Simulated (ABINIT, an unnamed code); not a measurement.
# MgS (F-43m): elastic constants by linear response

Wanted: the second derivatives of the energy of MgS (F-43m) by strain, field and displacement.

Calculated with ABINIT 10.8.3; DFT LDA, scalar-relativistic, plane waves, PseudoDojo norm-conserving pseudopotentials.

## (1) Starting point

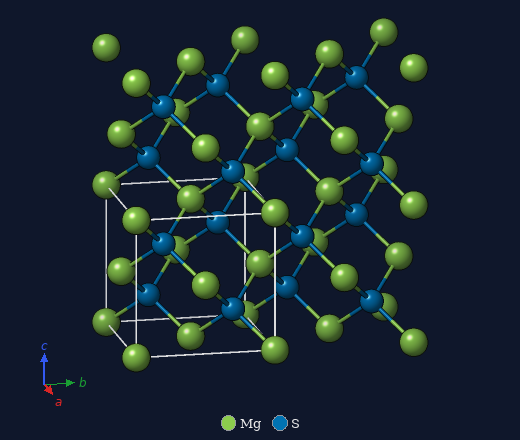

The cell as given, slightly off an axis (magnesium green, sulfur blue). 1×2×2 cells are drawn. This picture shows the conventional cell, with its axes. Bonds to atoms that aren't drawn are left out. Some periodic images of atoms are drawn too.

## (2) A first look

A first run with smearing and empty bands tells whether the crystal has a gap, which decides between fixed occupations and smearing later on.

File probe.abi:

```
# ground state
tolvrs 1.0d-08
prtden 1
prtwf 1

# basis, mesh and filling
ecut 47.0
ecutsm 3.0
ngkpt 6 6 6
nshiftk 1
shiftk 0.0 0.0 0.0
istwfk *1
occopt 7
tsmear 0.005
nband 14
nstep 100
diemac 9.0
prtebands 0
prtgsr 0

# cell and atoms
acell 3*1.0 Angstrom
rprim 
    -2.83312005 0.0 2.83312005
    0.0 2.83312005 2.83312005
    -2.83312005 2.83312005 0.0
ntypat 2
znucl 12 16
natom 2
typat 1 2
xred 
    0.0 0.0 0.0
    0.75 0.75 0.75
pp_dirpath "./pseudo"
pseudos "Mg.upf, S.upf"
```

Started as:

```bash
$ OMP_NUM_THREADS=1 mpirun -n 4 abinit probe.abi > probe.log
```

Numbers of over 12 decimals in the logs are rounded to 6 here.

probe.abo, the main output file:

```text
[banners, grids, parts of the stress and lines that vanish by symmetry left out]
- input  file    -> probe.abi
- output file    -> probe.abo
- root for input  files -> probei
[...]
Symmetries : space group F-4 3 m (#216); Bravais cF (face-center cubic)
[...]
mpw =        4766          nfft =      110592          nkpt =          16
[...]
== DATASET  1 ==================================================================
[...]
cutoff_energies: {ecut:  47.0, pawecutdg:  -1.0, }
[...]
ETOT  1  -70.394172735550    -7.039E+01 7.532E-02 2.627E+02
 ETOT  2  -70.438216902733    -4.404E-02 2.840E-02 4.416E+01
 ETOT  3  -70.442685192430    -4.468E-03 2.147E-03 2.146E-01
 ETOT  4  -70.442697380911    -1.219E-05 9.550E-04 8.689E-03
 ETOT  5  -70.442698212978    -8.321E-07 9.673E-05 1.234E-03
 ETOT  6  -70.442698335498    -1.225E-07 8.436E-05 1.527E-05
 ETOT  7  -70.442698336875    -1.377E-09 1.347E-05 2.342E-07
 ETOT  8  -70.442698336926    -5.112E-11 1.963E-05 1.620E-09
 At SCF step    8       vres2   =  1.62E-09 < tolvrs=  1.00E-08 =>converged.
[...]
sigma(1 1)=  7.19919278E-05  sigma(3 2)=  0.00000000E+00
  sigma(2 2)=  7.19919278E-05  sigma(3 1)=  0.00000000E+00
  sigma(3 3)=  7.19919278E-05  sigma(2 1)=  0.00000000E+00
[...]
convergence: {deltae: -5.112E-11, res2:  1.620E-09, residm:  1.963E-05, diffor: null, }
etotal    :  -7.04426983E+01
[...]
sigma(1 1)=  7.19919278E-05  sigma(3 2)=  0.00000000E+00
  sigma(2 2)=  7.19919278E-05  sigma(3 1)=  0.00000000E+00
  sigma(3 3)=  7.19919278E-05  sigma(2 1)=  0.00000000E+00
[...]
- sigma(1 1)=  2.11807564E+00  sigma(3 2)=  0.00000000E+00
- sigma(2 2)=  2.11807564E+00  sigma(3 1)=  0.00000000E+00
- sigma(3 3)=  2.11807564E+00  sigma(2 1)=  0.00000000E+00
[...]
fcart     -0.0000000000E+00 -0.0000000000E+00 -0.0000000000E+00
           strten      7.1991927802E-05  7.1991927802E-05  7.1991927802E-05
================================================================================

[key lines of the parts left out:]
pressure_GPa:  -2.1181E+00
```

Elapsed: 7.6 s, on 4 MPI ranks of Arm Neoverse V2, shared host; 28 s of CPU time.

This step gave:

- volume per atom: 22.74 Å³
- pressure: -2.118 GPa
- gap on the k-mesh: 3.166 eV

A gap of 3.2 eV opens on this mesh, so the crystal is taken as an insulator.

## (3) Relaxation

The harmonic expansion needs vanishing forces, and a free crystal bears no stress, so cell and atoms are brought to rest. Stress is more sensitive to the basis than forces are: the last 3 Ha under the cutoff are smoothed with ecutsm.

File relax.abi:

```
# relaxation
ionmov 2
optcell 2
dilatmx 1.08
ntime 40
tolmxf 1.0d-05
tolvrs 1.0d-14
prtwf 0
prtden 0
chksymtnons 0

# basis, mesh and filling
ecut 47.0
ecutsm 3.0
ngkpt 6 6 6
nshiftk 1
shiftk 0.0 0.0 0.0
istwfk *1
occopt 1
nband 8
nstep 100
diemac 9.0
prtebands 0
prtgsr 0

# cell and atoms
acell 3*1.0 Angstrom
rprim 
    -2.83312005 0.0 2.83312005
    0.0 2.83312005 2.83312005
    -2.83312005 2.83312005 0.0
ntypat 2
znucl 12 16
natom 2
typat 1 2
xred 
    0.0 0.0 0.0
    0.75 0.75 0.75
pp_dirpath "./pseudo"
pseudos "Mg.upf, S.upf"
```

Started as:

```bash
$ OMP_NUM_THREADS=1 mpirun -n 4 abinit relax.abi > relax.log
```

relax.abo, the main output file:

```text
[banners, grids, parts of the stress and lines that vanish by symmetry left out]
- input  file    -> relax.abi
- output file    -> relax.abo
- root for input  files -> relaxi
[...]
Symmetries : space group F-4 3 m (#216); Bravais cF (face-center cubic)
[...]
mpw =        5978          nfft =      157464          nkpt =          16
[...]
== DATASET  1 ==================================================================
[...]
cutoff_energies: {ecut:  47.0, pawecutdg:  -1.0, }
[...]
ETOT  1  -70.373023428148    -7.037E+01 7.080E-01 3.467E+02
 ETOT  2  -70.439368651780    -6.635E-02 1.060E-05 4.672E+01
 ETOT  3  -70.442677479787    -3.309E-03 2.125E-05 4.423E-01
 ETOT  4  -70.442697574802    -2.010E-05 1.934E-07 1.058E-02
 ETOT  5  -70.442698153033    -5.782E-07 2.859E-08 1.785E-03
[...]
At SCF step   11       vres2   =  3.81E-15 < tolvrs=  1.00E-14 =>converged.
[...]
sigma(1 1)=  7.19907000E-05  sigma(3 2)=  0.00000000E+00
  sigma(2 2)=  7.19907000E-05  sigma(3 1)=  0.00000000E+00
  sigma(3 3)=  7.19907000E-05  sigma(2 1)=  0.00000000E+00
[...]
convergence: {deltae:  5.969E-13, res2:  3.810E-15, residm:  4.199E-19, diffor: null, }
etotal    :  -7.04426983E+01
[...]
ETOT  1  -70.442506339478    -7.044E+01 8.723E-07 8.843E+00
[...]
At SCF step   11       vres2   =  3.23E-17 < tolvrs=  1.00E-14 =>converged.
[...]
sigma(1 1)=  6.02337064E-05  sigma(3 2)=  0.00000000E+00
  sigma(2 2)=  6.02337064E-05  sigma(3 1)=  0.00000000E+00
  sigma(3 3)=  6.02337064E-05  sigma(2 1)=  0.00000000E+00
[...]
convergence: {deltae:  1.975E-12, res2:  3.227E-17, residm:  1.599E-20, diffor: null, }
etotal    :  -7.04428296E+01
[...]
ETOT  1  -70.435303166951    -7.044E+01 2.137E-04 2.162E+02
[...]
At SCF step   11       vres2   =  7.22E-16 < tolvrs=  1.00E-14 =>converged.
[...]
sigma(1 1)= -3.00372153E-06  sigma(3 2)=  0.00000000E+00
  sigma(2 2)= -3.00372153E-06  sigma(3 1)=  0.00000000E+00
  sigma(3 3)= -3.00372153E-06  sigma(2 1)=  0.00000000E+00
[...]
convergence: {deltae:  7.461E-12, res2:  7.217E-16, residm:  3.240E-19, diffor: null, }
etotal    :  -7.04431141E+01
[...]
ETOT  1  -70.443097715062    -7.044E+01 6.873E-11 4.735E-01
[...]
At SCF step   10       vres2   =  1.49E-15 < tolvrs=  1.00E-14 =>converged.
[...]
sigma(1 1)=  1.12589814E-07  sigma(3 2)=  0.00000000E+00
  sigma(2 2)=  1.12589814E-07  sigma(3 1)=  0.00000000E+00
  sigma(3 3)=  1.12589814E-07  sigma(2 1)=  0.00000000E+00
[...]
convergence: {deltae: -2.018E-12, res2:  1.492E-15, residm:  1.449E-19, diffor: null, }
etotal    :  -7.04431148E+01
[...]
ETOT  1  -70.443114755668    -7.044E+01 3.324E-08 6.189E-04
[...]
ETOT  8  -70.443114777969     1.577E-12 1.270E-19 3.374E-14
 ETOT  9  -70.443114777964     4.619E-12 5.982E-21 4.933E-16
 At SCF step    9       vres2   =  4.93E-16 < tolvrs=  1.00E-14 =>converged.
[...]
sigma(1 1)=  1.91419357E-10  sigma(3 2)=  0.00000000E+00
  sigma(2 2)=  1.91419357E-10  sigma(3 1)=  0.00000000E+00
  sigma(3 3)=  1.91419357E-10  sigma(2 1)=  0.00000000E+00
[...]
convergence: {deltae:  4.619E-12, res2:  4.933E-16, residm:  5.982E-21, diffor: null, }
etotal    :  -7.04431148E+01
[...]
At Broyd/MD step   5, gradients are converged :
[...]
sigma(1 1)=  1.91419357E-10  sigma(3 2)=  0.00000000E+00
  sigma(2 2)=  1.91419357E-10  sigma(3 1)=  0.00000000E+00
  sigma(3 3)=  1.91419357E-10  sigma(2 1)=  0.00000000E+00
[...]
- sigma(1 1)=  5.63175193E-06  sigma(3 2)=  0.00000000E+00
- sigma(2 2)=  5.63175193E-06  sigma(3 1)=  0.00000000E+00
- sigma(3 3)=  5.63175192E-06  sigma(2 1)=  0.00000000E+00
[...]
fcart     -0.0000000000E+00 -0.0000000000E+00 -0.0000000000E+00
           strten      1.9141935736E-10  1.9141935736E-10  1.9141935693E-10
================================================================================

[key lines of the parts left out:]
pressure_GPa:  -5.6318E-06
Total energy (etotal) [Ha]= -7.04431147779640E+01
```

Elapsed: 32 s, on 4 MPI ranks.

Relaxation path:

| step | energy less that of the first step (eV) | largest force (eV/Å) | volume (Å³) |
| --- | --- | --- | --- |
| 1 | 0.0000 | 0.0000 | 45.48 |
| 2 | -0.0036 | 0.0000 | 45.19 |
| 3 | -0.0113 | 0.0000 | 43.76 |
| 4 | -0.0113 | 0.0000 | 43.82 |
| 5 | -0.0113 | 0.0000 | 43.82 |

| conventional cell, symmetrised | before | after | change |
| --- | --- | --- | --- |
| a (Å) | 5.666 | 5.596 | -1.2 % |
| b (Å) | 5.666 | 5.596 | -1.2 % |
| c (Å) | 5.666 | 5.596 | -1.2 % |
| volume (Å³/atom) | 22.74 | 21.91 | -3.7 % |

The relaxed structure:

```
Mg S
1.0
    -2.79819    0.00000    2.79819
     0.00000    2.79819    2.79819
    -2.79819    2.79819    0.00000
Mg S
1 1
Direct
  0.00000 0.00000 0.00000
  0.75000 0.75000 0.75000
```

Numbers from this step:

| Quantity | Value |
| --- | --- |
| volume per atom | 21.91 Å³ |
| pressure | -5.63e-6 GPa |

The volume changes by -3.7 % in this run and stands -3.7 % from the first cell.

## (4) Ground state

The response is built on these wavefunctions, so the potential is converged far more tightly than an energy would need. ecutsm smooths the kinetic energy at the cutoff, which the strain response needs since the basis changes with the cell.

File gs.abi:

```
# ground state
tolvrs 1.0d-16
prtden 1
prtwf 1

# basis, mesh and filling
ecut 47.0
ecutsm 3.0
ngkpt 8 8 8
nshiftk 1
shiftk 0.0 0.0 0.0
istwfk *1
occopt 1
nband 8
nstep 100
diemac 9.0
prtebands 0
prtgsr 0

# cell and atoms
acell 3*1.0 Angstrom
rprim 
    -2.798193237 0.0 2.798193237
    0.0 2.798193237 2.798193237
    -2.798193237 2.798193237 0.0
ntypat 2
znucl 12 16
natom 2
typat 1 2
xred 
    0.0 0.0 0.0
    0.75 0.75 0.75
pp_dirpath "./pseudo"
pseudos "Mg.upf, S.upf"
```

Started as:

```bash
$ OMP_NUM_THREADS=1 mpirun -n 4 abinit gs.abi > gs.log
```

gs.abo, the main output file:

```text
[banners, grids, parts of the stress and lines that vanish by symmetry left out]
- input  file    -> gs.abi
- output file    -> gs.abo
- root for input  files -> gsi
[...]
Symmetries : space group F-4 3 m (#216); Bravais cF (face-center cubic)
[...]
mpw =        4584          nfft =      110592          nkpt =          29
[...]
== DATASET  1 ==================================================================
[...]
cutoff_energies: {ecut:  47.0, pawecutdg:  -1.0, }
[...]
ETOT  1  -70.284671894912    -7.028E+01 9.104E-01 1.655E+02
 ETOT  2  -70.442733529100    -1.581E-01 5.509E-05 3.767E+00
 ETOT  3  -70.443107326684    -3.738E-04 3.019E-06 4.189E-01
 ETOT  4  -70.443137679915    -3.035E-05 2.370E-07 2.356E-02
 ETOT  5  -70.443139480359    -1.800E-06 1.999E-08 3.876E-03
[...]
ETOT 12  -70.443139812263    -5.542E-13 5.953E-20 4.302E-16
 ETOT 13  -70.443139812266    -3.368E-12 3.188E-22 2.229E-18
 At SCF step   13       vres2   =  2.23E-18 < tolvrs=  1.00E-16 =>converged.
[...]
sigma(1 1)=  1.54265802E-07  sigma(3 2)=  0.00000000E+00
  sigma(2 2)=  1.54265802E-07  sigma(3 1)=  0.00000000E+00
  sigma(3 3)=  1.54265802E-07  sigma(2 1)=  0.00000000E+00
[...]
convergence: {deltae: -3.368E-12, res2:  2.229E-18, residm:  3.188E-22, diffor: null, }
etotal    :  -7.04431398E+01
[...]
sigma(1 1)=  1.54265802E-07  sigma(3 2)=  0.00000000E+00
  sigma(2 2)=  1.54265802E-07  sigma(3 1)=  0.00000000E+00
  sigma(3 3)=  1.54265802E-07  sigma(2 1)=  0.00000000E+00
[...]
- sigma(1 1)=  4.53865659E-03  sigma(3 2)=  0.00000000E+00
- sigma(2 2)=  4.53865659E-03  sigma(3 1)=  0.00000000E+00
- sigma(3 3)=  4.53865659E-03  sigma(2 1)=  0.00000000E+00
[...]
fcart     -4.9728185056E-32  4.9728185056E-32 -1.4918455517E-31
           strten      1.5426580193E-07  1.5426580193E-07  1.5426580193E-07
================================================================================

[key lines of the parts left out:]
pressure_GPa:  -4.5387E-03
```

The job ended after 10 s (4 MPI ranks).

This step gave:

```
pressure : -0.004539 GPa
```

The cell stands at -0.0045 GPa, close enough for phonons.

## (5) The gap at rest

Empty bands on the ground state's density check that the gap assumed so far is there in this cell.

File gap.abi:

```
# empty bands on the ground state's density
iscf -2
getden_filepath "gso_DEN"
tolwfr 1.0d-12
nbdbuf 2
prtwf 0

# basis, mesh and filling
ecut 47.0
ecutsm 3.0
ngkpt 8 8 8
nshiftk 1
shiftk 0.0 0.0 0.0
istwfk *1
occopt 1
nband 12
nstep 100
diemac 9.0
prtebands 0
prtgsr 0

# cell and atoms
acell 3*1.0 Angstrom
rprim 
    -2.798193237 0.0 2.798193237
    0.0 2.798193237 2.798193237
    -2.798193237 2.798193237 0.0
ntypat 2
znucl 12 16
natom 2
typat 1 2
xred 
    0.0 0.0 0.0
    0.75 0.75 0.75
pp_dirpath "./pseudo"
pseudos "Mg.upf, S.upf"
```

Started as:

```bash
$ OMP_NUM_THREADS=1 mpirun -n 4 abinit gap.abi > gap.log
```

gap.abo, the main output file:

```text
[banners, grids, parts of the stress and lines that vanish by symmetry left out]
- input  file    -> gap.abi
- output file    -> gap.abo
- root for input  files -> gapi
[...]
Symmetries : space group F-4 3 m (#216); Bravais cF (face-center cubic)
[...]
mpw =        4584          nfft =      110592          nkpt =          29
[...]
== DATASET  1 ==================================================================
[...]
cutoff_energies: {ecut:  47.0, pawecutdg:  -1.0, }
[...]
-outvars: echo values of variables after computation
            acell      1.8897261259E+00  1.8897261259E+00  1.8897261259E+00 Bohr
================================================================================
```

It took 6.9 s on 4 MPI ranks.

Read from the output:

```yaml
gap_on_the_k_mesh: 3.351 eV
```

In this cell the gap on the mesh is 3.4 eV, direct, so fixed occupations hold.

(Continued in part 2 of 3.)

[Host names and launcher messages were left out of these logs when they were recorded.]

[Logs are printed without paths, hosts, clocks, repeated set-up lines and the standing remarks that a program may print on its own settings, such as how far it seeks lower states.]

[Hosts, paths, dates, database ids (printed as entryN), source tags and the programs' standing remarks are cut or masked in the printed files.]
